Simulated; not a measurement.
**Single-point calculation, with input and output: ZrTiNb**

ZrTiNb (3 atoms in the cell), computed with DFT PBEsol, scalar-relativistic, plane waves, PAW, no spin polarisation.

The structure derives from a Materials Project entry. Figures and captions count atoms from 1; the log counts them from 0 in places.

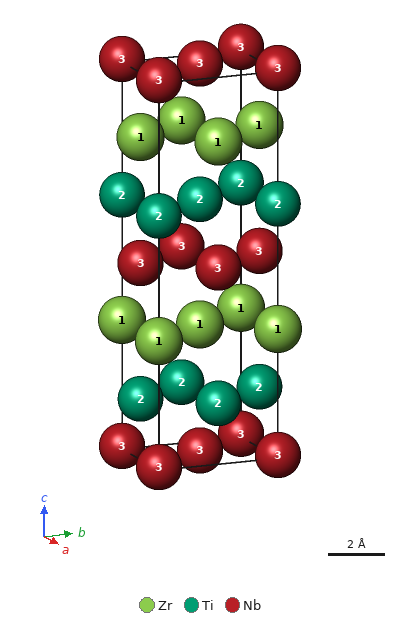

Figure 1. The structure as given in the input (spheres-only view of the cell 4 times as large as that of the calculation, set on its symmetry axes, seen slightly off an axis; atoms are numbered from 1 in the order of the input).

**Input**
```yaml
crystal:
  lattice:
    - [1.726609, 2.345514, 0.0]
    - [1.726609, -2.345514, 0.0]
    - [-1.726609, 0.0, -7.24343]
  atoms:
    - { symbol: Zr, position: [0.665923, 0.665923, 0.331846] }
    - { symbol: Ti, position: [0.342526, 0.342526, 0.685052] }
    - { symbol: Nb, position: [0.99155, 0.99155, 0.9831] }
basis:
  ecutwfc: 420
  fft_grid_basis: typed
kpoints:
  mp_grid: { grid: [12, 12, 12] }
hamiltonian:
  xc: pbesol
  pseudopotentials: { kind: paw }
scf:
  occupations: { method: gaussian, width: 0.05 }
output:
  forces: true
  stress: true
  eigenvalues: true
  bader: true
  write_density: true
  volumetric_format: npy
```

Command:
```bash
dft run input.yaml --threads 1 --pin off --max-ram 2560MiB --backend cpu --events-out ev --progress --plain --runs-dir out
```

**The program's output**
```
Engine: dft, aarch64-unknown-linux-gnu
Pseudopotentials: kind: paw
Pseudopotential: Zr, paw, valence charge 12, recommended cutoff 420 eV (normal), Zr.paw
Pseudopotential: Ti, paw, valence charge 12, recommended cutoff 420 eV (normal), Ti.paw
Pseudopotential: Nb, paw, valence charge 13, recommended cutoff 420 eV (normal), Nb.paw
Functional definition: PBEsol
  exchange = pbesol_x
  correlation = pbesol_c
Crystal: 3 atoms, lattice volume = 58.669 Å³
Basis set: ecut = 420 eV, 1139 PW (Γ), exchange–correlation on 40×40×100 points (8 copies of the dense FFT grid, shifted against one another)
Bands: 23, of which v1, the nominal top of the filled ones, is band 19 counted from 1 (18 counted from 0)
Symmetry: 4 space group operations
Space group: Fmm2 (ITA 42), of the structure as read, at distance tolerance 3.9e-5 Å
k-points: 280 of 1728 (time reversal used)
Non-local potential: Zr, projectors of the file, l = 0: 3, l = 1: 2, l = 2: 2, l = 3: 2
Non-local potential: Ti, projectors of the file, l = 0: 3, l = 1: 2, l = 2: 3, l = 3: 1
Non-local potential: Nb, projectors of the file, l = 0: 3, l = 1: 2, l = 2: 2, l = 3: 1
PAW form: soft (Blöchl's): semilocal exchange-correlation on the pseudo side does not see the compensation charge
PAW frozen core: Zr, regenerated for the run's functional, and the local potential with it (the file was generated under x = pbe(κ = 0.804, μ = 0.2195149727645171), c = pbe(β = 0.06672455060314922))
PAW frozen core: Ti, regenerated for the run's functional, and the local potential with it (the file was generated under x = pbe(κ = 0.804, μ = 0.2195149727645171), c = pbe(β = 0.06672455060314922))
PAW frozen core: Nb, regenerated for the run's functional, and the local potential with it (the file was generated under x = pbe(κ = 0.804, μ = 0.2195149727645171), c = pbe(β = 0.06672455060314922))
PAW one-centre angular grid: Zr, 590 points (default); XC on 64 Gauss nodes
PAW one-centre angular grid: Ti, 590 points (default); XC on 64 Gauss nodes
PAW one-centre angular grid: Nb, 590 points (default); XC on 64 Gauss nodes
Initial density: superposition of atomic densities (neutral atoms: chi_scale 0, normalization atom), corrected by the library's trained network
Initial wavefunctions: pseudopotential atomic-orbital guess
Functional: x = pbesol(κ = 0.804, μ = 0.12345679012345678), c = pbesol(β = 0.046)
SCF iter   1: F=—  HF=-11097.659378 eV  |F-HF|=—  |Δ(HF+E_count)|=         —  Δρ=8.68e-3  dr2=1.54e-1  ethr=1.77e-3  ⟨swp⟩=4.1  Hψ=23061  notcnv=0
preconditioner: auto → Kerker (q_TF=auto, 2.527 Å⁻¹)  [metal: Δε(μ)=0.005 eV  Ē_g=2.920 eV  σ=0.050 eV  W_gap=0.06  n_scr=12 (ndim 8)  ℏωp=17.5 eV  f_vac=0.000  D(μ)=6.34/eV (n_scr^D=70)]
SCF iter   2: F=—  HF=-11097.651736 eV  |F-HF|=—  |Δ(HF+E_count)|=   7.64e-3  Δρ=4.01e-3  dr2=2.75e-2  ethr=4.15e-4  ⟨swp⟩=2.0  Hψ=9674  notcnv=0  defer=72
SCF iter   3: F=—  HF=-11097.649883 eV  |F-HF|=—  |Δ(HF+E_count)|=   1.85e-3  Δρ=6.06e-4  dr2=2.23e-4  ethr=7.44e-5  ⟨swp⟩=2.0  Hψ=7541  notcnv=0  defer=76
SCF iter   4: F=—  HF=-11097.649883 eV  |F-HF|=—  |Δ(HF+E_count)|=   5.90e-7  Δρ=1.03e-4  dr2=7.06e-6  ethr=6.02e-7  ⟨swp⟩=2.0  Hψ=8001  notcnv=0  defer=76
SCF iter   5: F=—  HF=-11097.649868 eV  |F-HF|=—  |Δ(HF+E_count)|=   1.45e-5  Δρ=2.30e-5  dr2=3.63e-7  ethr=1.91e-8  ⟨swp⟩=2.8  Hψ=11417  notcnv=0  defer=76
SCF iter   6: F=-11097.649868 eV  HF=-11097.649868 eV  |F-HF|=5.43e-8  |Δ(HF+E_count)|=   3.15e-8  Δρ=6.85e-6  dr2=5.92e-8  ethr=2.70e-10  ⟨swp⟩=5.0  Hψ=21646  notcnv=0
SCF 1 converged in 6 iterations: F = -11097.649868 eV  dr2 = 5.92e-8
  greatest PAW one-centre occupation: 0.999 electrons in one spin orbital (limit 2), on the Ti atom at site 1 (counted from 0), in its partial waves of l = 0
SCF converged after 6 iterations
Free energy (F): -11097.649868 eV
Harris-Foulkes:  -11097.649868 eV  (|F-HF|=5.43e-8)
Internal energy: -11097.642655 eV  (E = F + TS)
E sigma→0 (E₀):  -11097.646261 eV
Entropy (-TS):   -0.007213 eV (-2.404 meV/atom)
Fermi energy:    14.634507 eV
--- Per-component energies (eV) ---
  E_band       = -330.065393
  E_kinetic    = 999.294163
  E_local      = -2229.474193  (includes V_loc(G=0)·N_el)
  E_nonlocal   = 214.173879
  E_hartree    = 785.256644
  E_xc         = -430.813963
  E_vxc        = -523.290797  (∫ρ·V_xc dr)
  E_paw        = -6940.631662  (= ΣΔE_a)
  E_vpaw       = -361.286630  (= ΣTr[D̂ρ^β])
  E_aug_tail   = 0.000140  (compensation charges beyond the density's cutoff)
  E_ewald      = -3495.941476
  E_core_change = 0.493814  (= ΣΔE_core)
  E_smearing   = -0.007213  (= −TS)
  E_closure    = 0.000000  (closes the sum)
  Σ components = -11097.649868   (vs F -11097.649868, Δ=0.00e0)
--- Forces (eV/Å), atoms counted from 1 ---
  atom   1  Zr     0.00000000     0.00000000     0.07345461
  atom   2  Ti    -0.00000000     0.00000000    -0.06074666
  atom   3  Nb     0.00000000     0.00000000    -0.01267707
  max |Σ_I F_I| component: 3.09e-5 eV/Å
--- Stress (GPa, compression-positive) ---
       -5.789307      -0.000000      -0.000000
       -0.000000      -5.008904      -0.000000
       -0.000000      -0.000000      -6.310679
  P = ⅓ Tr σ = -5.7030 GPa (-57.030 kbar)
--- Band table (eV; the first three rows and the last of 280) ---
  k-point 0: bands = ["-41.7183", "-39.5943", "-33.4742", "-18.1041", "-17.9126", "-17.8513", "-15.7155", "-15.3303", "-15.1645", "-11.5518", "-11.0240", "-10.7921", "8.9255", "11.2214", "11.6923", "13.3875", "14.2015", "14.4901", "15.1989", "15.2910", "15.3623", "15.8394", "17.0842"]
  k-point 1: bands = ["-41.7183", "-39.5943", "-33.4742", "-18.1042", "-17.9126", "-17.8513", "-15.7152", "-15.3303", "-15.1645", "-11.5520", "-11.0240", "-10.7921", "8.9532", "11.1628", "11.6833", "13.3791", "14.2218", "14.5058", "15.2357", "15.2776", "15.3788", "15.8639", "17.0838"]
  k-point 2: bands = ["-41.7183", "-39.5943", "-33.4742", "-18.1046", "-17.9126", "-17.8513", "-15.7145", "-15.3303", "-15.1645", "-11.5527", "-11.0240", "-10.7921", "9.0354", "10.9977", "11.6623", "13.3575", "14.2783", "14.5555", "15.2386", "15.3086", "15.4267", "15.9486", "17.0828"]
  k-point 279: bands = ["-41.6369", "-39.4237", "-33.1920", "-18.2778", "-18.1091", "-18.0085", "-16.1072", "-15.7600", "-15.5402", "-12.2004", "-11.6598", "-11.2713", "11.5139", "11.8539", "11.9363", "12.8247", "14.0082", "14.1526", "14.8807", "15.0659", "16.5774", "16.9019", "18.3268"]
--- Bader charges: 3 sites ---
  site symbol  charge [e]  shift [e]
     0     Zr      0.1117     0.0000
     1     Ti      0.3847     0.0014
     2     Nb     -0.4964     0.0014
  estimated error of the sums over rays = 4.7e-4 e
```

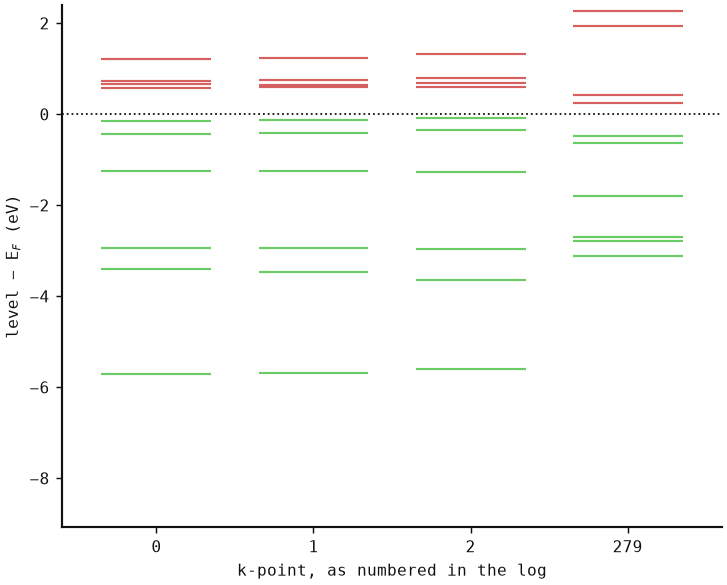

Figure 2. Kohn–Sham levels near the Fermi level (dotted) at the few k-points that the log prints; levels within 0.02 eV of each other stand side by side. The system is metallic on the full mesh.

**Summary**

```csv
quantity,value
outcome,converged
space group (tolerance 0.01 Å),Fmm2 (42)
electrons treated,37
free energy,−11097.6499 eV
Fermi energy,14.635 eV
gap on the k-point mesh,none (metallic)
pressure,−5.70 GPa
largest force (length of the vector),0.073 eV/Å
hardware,"1 thread of Arm Neoverse N1, 98 GiB of memory available, shared host"
wall time,72 s
peak memory,0.56 GiB
```

**Notes**

The cell is under a tension of 5.7 GPa at this level, so it is not at its equilibrium volume.
